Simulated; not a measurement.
# How the atoms of SrMoO₃ vibrate

SrMoO₃ in the cubic space group Pm3̄m, with a = 3.951 Å. Drawn are three of the zone-centre modes. The arrows give direction and relative size of each atom's displacement. Modes computed with PBEsol by linear response (a plane-wave cutoff of 420 eV and 12 × 12 × 12 k-points), at the computed lattice constants.

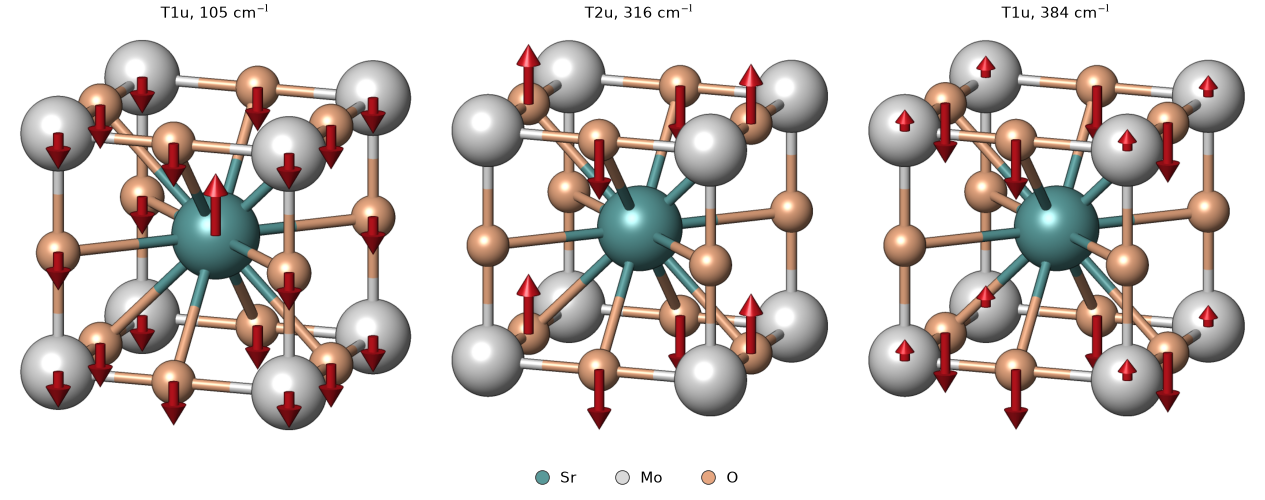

The T1u mode at 105 cm⁻¹ is threefold, so the motion can also point elsewhere; in it Sr has 62 % of the kinetic energy. The T2u mode at 316 cm⁻¹ is threefold, so the motion can also point elsewhere; in it only O atoms move. The T1u mode at 384 cm⁻¹ is threefold, so the motion can also point elsewhere; in it O has 72 % of the kinetic energy.

Away from the zone centre this structure has imaginary frequencies with PBEsol, so it isn't stable at this level.

The run (DFPT phonons, PBEsol, SrMoO3, 5 atoms, k-mesh 12×12×12, cutoff 420 eV) took 68 s on 4 threads of Arm Neoverse V2, shared host.
